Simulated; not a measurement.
# Charge state +1 of O_i (6-fold void) in LiLaO2 (P2_1/c), part 3 of 3

Aim: the structure, spin and electronic states of O_i (6-fold void) in LiLaO2 (P2_1/c) with charge +1. The model is a cell of 64 host atoms with 1 O put in.

Plane-wave PAW DFT, PBEsol; relaxation and single points of a defect supercell at fixed charge in a uniform background.

So far. Step 3 (Relaxation): Among the atoms that came to bonding distance: O52–O65 1.44 Å (from 2.07).

## (4) Levels and charges at this geometry

Level of this step: plane-wave PAW DFT, PBEsol; single point of a charged defect supercell on the structure relaxed with PBEsol.

The relaxed structure is kept and the sampling changed to a 2×2×2 shifted mesh. This run also reports how far each state near the gap is spread, and the spin density at the nuclei.

The sampling is now a 2×2×2 shifted mesh.

Contents of qp1_M1.point/input.yaml:

```yaml
crystal:
  checkpoint: "../qp1_M1.relax_smeared.run"
  host: checkpoint
total_charge: 1
basis:
  ecutwfc: 420
  xc_grid: 2
hamiltonian:
  xc: pbesol
kpoints:
  mp_grid: { grid: [2, 2, 2], shift: [0.5, 0.5, 0.5] }
magnetization:
  spin_polarized: true
  initial_magnetization: 1
  spin_locking: { lock_magnetization: hard }
scf:
  occupations: { method: fermi_dirac, width: 0.01 }
  max_iter: 80
output:
  forces: true
  eigenvalues: true
  charged_corrections:
    epsilon: [4.5, 4.58, 4.51]
    static_epsilon: [[20.94, 0.0, 1.74], [0.0, 19.87, 0.0], [1.74, 0.0, 23.55]]
    defect_position: [0.441262, 0.633824, 0.55312]
  eigenstates: { localisation: true }
  populations: true
  efg: {}
  band_densities: [{ bands: [v1, v1] }, { bands: [c1, c1] }]
  write_density: true
  write_potential: true
  volumetric_format: npy
  elf: true
checkpoint:
  read: "../qp1_M1.relax_smeared.run"
  write: "../qp1_M1.point.run"
  compress: false
  write_wavefunctions: false
  write_every: 100000
```

Started as:

```bash
$ dft run input.yaml --threads 4 --pin off --max-ram 7536MiB --backend cpu --events-out ev --progress --plain --runs-dir out
```

Numbers of over 12 decimals in the logs are rounded to 6 here.

The program printed:

```text
[...]
crystal.checkpoint: the structure is that of <dir>, a `relax` run, at its step 19: its result, under pbesol at a charge of 1 e; 65 atoms read, 0 with a starting moment; crystal.structure_sha256 for this input is
La: projections on atomic orbitals take those of the free atom [Kr 4d10] 4f0 5s2 5p6 5d1 6s2, of charge +0.00 (hamiltonian.pseudopotentials.projection_atoms); the dataset's partial waves leave at most 1.9e-5 of an orbital's norm unspanned inside its sphere
La: output.efg is read without spin–orbit coupling, which moves field gradients at and beside such atoms by some per cent and up to a factor of two; PAW files take it under magnetization.noncollinear and magnetization.spin_orbit
[...]
Crystal: 65 atoms, lattice volume = 819.245 Å³
Basis set: ecut = 420 eV, 16015 PW (Γ), exchange–correlation on 150×128×150 points (8 copies of the dense FFT grid, shifted against one another)
Bands: 276, of which v1, the nominal top of the filled ones, is band 211 counted from 1 (210 counted from 0)
Symmetry: 1 space group operations
[...]
k-points: 4 of 8 (time reversal used)
[...]
Stability of the state it starts from, as read at its close in the collinear treatment: not read negative (Ritz values of 1 − χ₀K, real part plus size of imaginary part, from 1.0 to 1.2, by its mixing steps under no symmetry); [...]
[...]
SCF iter   1: F=—  HF=-120443.484034 eV  |F-HF|=—  |Δ(HF+E_count)|=         —  Δρ=1.35e-3 (↑8.78e-5 ↓1.35e-3)  dr2=1.57e-2  dr2_m=3.53e-3  M=1.000 μB ∫|m|=1.122 μB  β_m=0.30  ethr=3.83e-6  ⟨swp⟩=10.5  Hψ=15308  notcnv=0  defer=5
[...]
spin=Collinear: Kerker preconditioning applied to the charge; magnetization (m = ρ↑ − ρ↓) channel mixes plain (no charge-response kernel on spin).
SCF iter   2: F=—  HF=-120443.483173 eV  |F-HF|=—  |Δ(HF+E_count)|=   8.61e-4  Δρ=8.18e-4 (↑2.23e-4 ↓8.18e-4)  dr2=4.99e-3  dr2_m=1.61e-3  M=1.000 μB ∫|m|=1.120 μB  β_m=0.45  ethr=3.72e-6  ⟨swp⟩=2.8  Hψ=2560  notcnv=0  defer=2
[...]
SCF iter  14: F=-120443.482667 eV  HF=-120443.482667 eV  |F-HF|=1.11e-8  |Δ(HF+E_count)|=   2.47e-9  Δρ=7.69e-7 (↑4.85e-7 ↓7.69e-7)  dr2=1.39e-8  dr2_m=4.18e-10  M=1.000 μB ∫|m|=1.121 μB  ethr=4.72e-12  ⟨swp⟩=6.6  Hψ=10606  notcnv=0
SCF 1 converged in 14 iterations: F = -120443.482667 eV  dr2 = 1.39e-8
[...]
SCF converged after 14 iterations
[...]
Magnetization: 1.0000 μB (211.0000 up, 210.0000 down)
Absolute magnetization: 1.1225 μB (∫|ρ↑−ρ↓|, with the PAW one-centre terms)
[...]
Per-site moments (μB) at R_I (Å): [(1.3787466789371472e-5, 0.805921), (-0.000241668, 0.793751), (-0.000155544, 0.777096), [... 62 left out ...]
Free energy (F): -120443.482667 eV
[...]
Internal energy: -120443.475813 eV  (E = F + TS)
E sigma→0 (E₀):  -120443.479240 eV
Entropy (-TS):   -0.006853 eV (-0.105 meV/atom)
Fermi energy:    8.673129 (↑ 10.652588, ↓ 8.647046) eV
[...]
--- Forces (eV/Å), atoms counted from 1 ---
  atom   1  Li     0.01880978     0.01183520     0.00968177
  atom   2  Li    -0.00588897    -0.00640252     0.00424019
  [... 9 atoms left out ...]
  atom  12  Li    -0.00614674    -0.00269156     0.00853434
  [... 4 atoms left out ...]
  atom  17  La    -0.01580028     0.01202896    -0.03232033
  [... 12 atoms left out ...]
  atom  30  La    -0.00153892     0.02621598    -0.02871395
  [... 9 atoms left out ...]
  atom  40  O     -0.01587975     0.00235870     0.00050280
  [... 5 atoms left out ...]
  atom  46  O     -0.03652672    -0.02137123     0.01664835
  [... 5 atoms left out ...]
  atom  52  O      0.00801393     0.00468237     0.02214836
  [... 4 atoms left out ...]
  atom  57  O     -0.02537313     0.01251527    -0.01028877
  [... 3 atoms left out ...]
  atom  61  O     -0.01173520    -0.02199784     0.01102878
  [... 3 atoms left out ...]
  atom  65  O     -0.02058311    -0.03840879    -0.02355391
  max |Σ_I F_I| component: 1.31e-5 eV/Å
--- PAW observables at the nuclei: V_zz in 10²¹ V/m², potentials from the cell's mean, atoms counted from 1 ---
  atom   1  Li V_zz =    -0.092047   η = 0.9680   by run symmetry: allowed
            electrostatic potential = -174.322048 V   contact ρ = 93.066638 e/Å³   contact ρ_s (e/Å³): all electrons -0.003259, valence -0.003159
  [... 20 lines on atoms farther from the defect left out ...]
  atom  12  Li V_zz =    -0.167812   η = 0.6583   by run symmetry: allowed
[...]
atom  17  La V_zz =   +10.840521   η = 0.5525   by run symmetry: allowed
[...]
atom  30  La V_zz =    -5.421103   η = 0.7885   by run symmetry: allowed
[...]
atom  40  O  V_zz =    -0.714241   η = 0.4784   by run symmetry: allowed
[...]
atom  46  O  V_zz =    +0.680924   η = 0.3854   by run symmetry: allowed
[...]
atom  52  O  V_zz =   +26.542690   η = 0.0002   by run symmetry: allowed
[...]
atom  57  O  V_zz =    +1.494466   η = 0.8489   by run symmetry: allowed
[...]
atom  61  O  V_zz =    -1.553210   η = 0.6202   by run symmetry: allowed
[...]
atom  65  O  V_zz =   +27.669597   η = 0.0768   by run symmetry: allowed
[...]
--- Charged-cell corrections in eV (Makov–Payne, q = +1.000 e, ε = [4.500, 4.580, 4.510] of the electrons, [[20.940, 0.000, 1.740], [0.000, 19.870, 0.000], [1.740, 0.000, 23.550]] with the ions) ---
[...]
F Makov-Payne    = n/a  (the rows are of the electrons' constant alone; dft place-levels tells what screens the charge)
[...]
--- Band table (eV; the first three rows and the last of 8) ---
[...]
[... further k-points left out ...]
--- Löwdin populations: 65 sites ---
  site symbol       q [e]    m [muB]
     0     Li      2.2605    -0.0006
     1     Li      2.2568    -0.0006
  [... 9 atoms left out ...]
    11     Li      2.2598    -0.0002
  [... 4 atoms left out ...]
    16     La     10.2177    -0.0036
  [... 12 atoms left out ...]
    29     La     10.1883    -0.0053
  [... 9 atoms left out ...]
    39      O      6.6478     0.0388
  [... 5 atoms left out ...]
    45      O      6.6496     0.0384
  [... 5 atoms left out ...]
    51      O      6.2883     0.0677
  [... 4 atoms left out ...]
    56      O      6.6995     0.0287
  [... 3 atoms left out ...]
    60      O      6.7788     0.0264
  [... 3 atoms left out ...]
    64      O      6.4161     0.0710
  spilling = 0.004328 (of n_electrons = 421.000000)
--- Band densities, each state counted as filled ---
  window                                       electrons  max residual (eV)  cut levels
  bands: [v1, v1]                    1.000000 + 1.000000             3.7e-5           0
  bands: [c1, c1]                    1.000000 + 1.000000             8.3e-5           0
```

Wall time 3.9 min (4 threads of Arm Neoverse V1, shared host); peak memory 4.8 GiB; 15 min of CPU time.

Under PBEsol at a 2×2×2 shifted mesh the largest force component on this structure is 0.05 eV/Å.

From eigenstates.tsv, first k-point; energies on the run's zero. The participation number counts the atoms that a state is spread over, of 65; bands count from 0.

```
spin  band  energy (eV)  occupation  participation  largest share on  share
down   204        8.449        1.00           30.8               O57   0.08
down   205        8.475        1.00           29.7               O62   0.08
down   206        8.499        1.00           32.1               O65   0.06
down   207        8.514        1.00           31.0               O48   0.07
down   208        8.574        1.00           29.6               O65   0.09
down   209        8.627        0.89           29.3               O65   0.08
down   210        8.690        0.01           31.3               O65   0.06
down   211       12.731        0.00           31.5               O65   0.09
down   212       12.808        0.00           33.1              La29   0.07
down   213       12.859        0.00           41.9              La25   0.05
down   214       12.889        0.00           37.2              La18   0.07
  up   205        8.425        1.00           30.7               O62   0.06
  up   206        8.441        1.00           34.3               O62   0.06
  up   207        8.466        1.00           33.6               O48   0.07
  up   208        8.494        1.00           27.1               O65   0.08
  up   209        8.562        1.00           31.5               O56   0.06
  up   210        8.609        1.00           31.8               O49   0.06
  up   211       12.716        0.00           27.5               O65   0.10
  up   212       12.806        0.00           33.1              La29   0.07
  up   213       12.857        0.00           41.9              La25   0.05
  up   214       12.887        0.00           37.2              La18   0.07
  up   215       12.942        0.00           37.5               O65   0.06
```

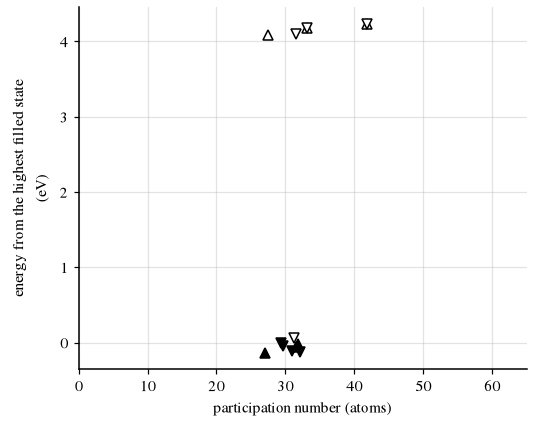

States next to the filling edge at the first k-point: energy against spread. Filled marks are occupied, open marks empty; triangles up and down are the spins.

Löwdin populations of the atoms near the centre, and their excess over far atoms of the same element, which can also hold differences between inequivalent host sites (the log counts sites from 0):

```
atom  distance from the centre (Å)  electrons  excess
 O65                          1.32      6.416  -0.261
La17                          1.99     10.218   0.000
La30                          2.10     10.188  -0.029
 O46                          2.15      6.650  -0.028
Li12                          2.23      2.260   0.004
 O61                          2.26      6.779   0.102
 Li1                          2.38      2.260   0.005
 O52                          2.45      6.288  -0.389
```

The largest moments in the atoms' spheres: O65 0.05, O52 0.05, O41 0.04, O37 0.04, O34 0.04, O36 0.04 μB.

Isotropic hyperfine couplings from the contact spin densities (Fermi contact term with core polarisation, no dipolar part), the largest:

```
atom  isotope  distance from the centre (Å)  contact spin density (e/Å³)  A (MHz)
La24    139La                          4.77                      -0.0855     -8.1
La22    139La                          4.19                      -0.0794     -7.5
La26    139La                          5.55                      -0.0661     -6.2
La19    139La                          6.10                      -0.0660     -6.2
La29    139La                          6.11                      -0.0591     -5.6
La31    139La                          5.19                      -0.0587     -5.5
La30    139La                          2.10                      -0.0554     -5.2
La28    139La                          4.03                      -0.0541     -5.1
La27    139La                          3.08                      -0.0527     -5.0
La17    139La                          1.99                      -0.0455     -4.3
```

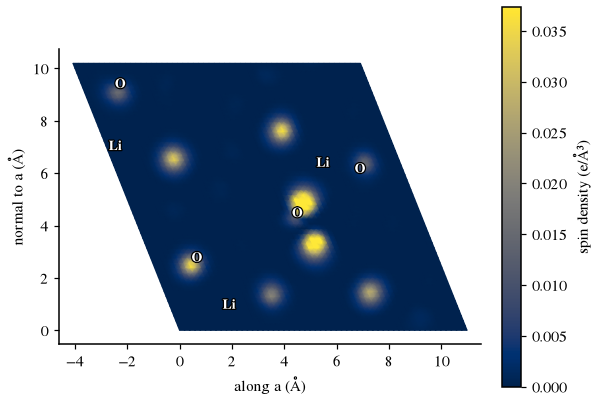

Spin density in the ac plane at fractional y = 0.634, through the centre, with atoms of Li and O within 0.45 Å of it.

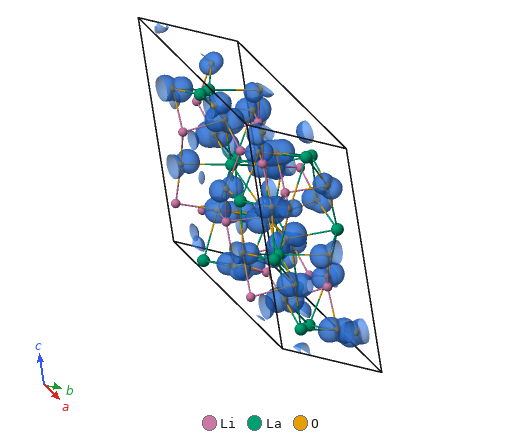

Surface of spin density = 0.0055 e/Å³, which holds about 70 % of the integral of its size.

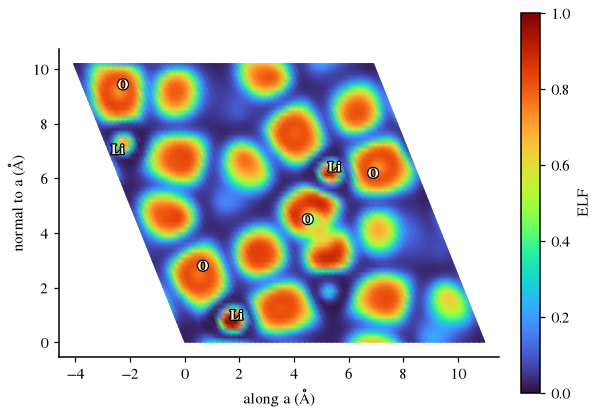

ELF in the ac plane at fractional y = 0.634, through the centre, with atoms of Li and O within 0.45 Å of it. It is the smooth field of the valence electrons, not physical close to the nuclei.

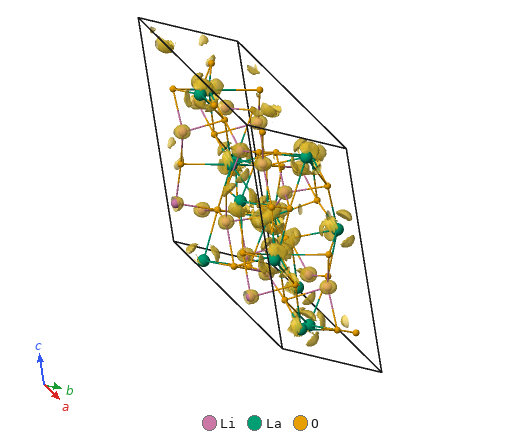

Surface of ELF = 0.85.

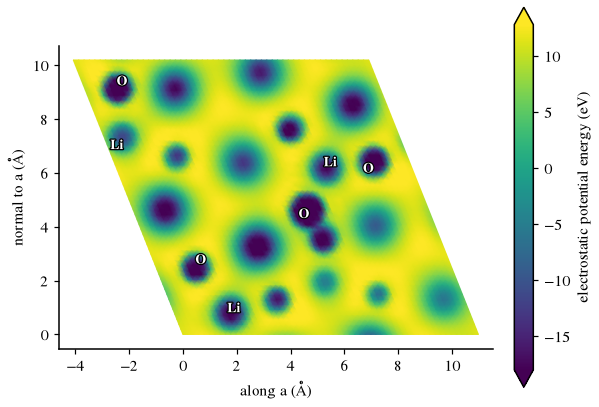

Electrostatic potential energy in the ac plane at fractional y = 0.634, through the centre, with atoms of Li and O within 0.45 Å of it. With pseudopotentials it is smooth inside the atoms' cores, unlike the true potential.

## (5) Outcome

```json
{
  "charge": "+1",
  "total moment": "1.00 μB, locked in the input",
  "energy gained in the first finished relaxation of this state as set up": "4.61 eV, from the start as set up",
  "largest displacement from the places given at the start": "1.32 Å",
  "neighbours of O65": "O 1.44, Li 1.79, Li 2.04, La 2.52, La 2.73, Li 2.75 Å",
  "states at the filling edge": "filled in part",
  "largest moment in an atom's sphere": "0.05 μB on O65; 3 others come within a tenth of that"
}
```

At charge +1 the cell relaxes by 4.61 eV from its start (a figure that depends in part on that start) in its first finished relaxation; after the last one (PBEsol) atoms stand up to 1.32 Å from the places given at the start. The energy fell by 4.613 eV from the randomly displaced start; against the sites as typed, O65 ends farthest off, by 1.32 Å, once the mean shift is taken out. O65 ends 1.32 Å from where it was put, so the defect's name tells the start alone. Under PBEsol at a 2×2×2 shifted mesh, some levels at the filling edge are filled in part, under a smearing of 0.01 eV. Under PBEsol the spin or a carrier reads as spread out; as far as it is, those hyperfine couplings shrink as the cell grows and aren't those of a centre alone. Fixed occupations did not converge here, and a width of 0.01 eV did. Keep in mind: PBEsol makes the gap too small and tends to spread out bound carriers; spin–orbit coupling, which can matter with heavy atoms, is left out.

[Logs are printed without paths, hosts, clocks, repeated set-up lines and the standing remarks that a program may print on its own settings, such as how far it seeks lower states.]

[Hosts, paths, dates, database ids (printed as entryN), source tags and the programs' standing remarks are cut or masked in the printed files.]

[A defect's name tells the site on which it was built; relaxed atoms can leave that site.]

[For some hosts the program warned that the k-mesh of the response run may be too coarse for force constants and the static dielectric constant; such warnings are not shown here.]
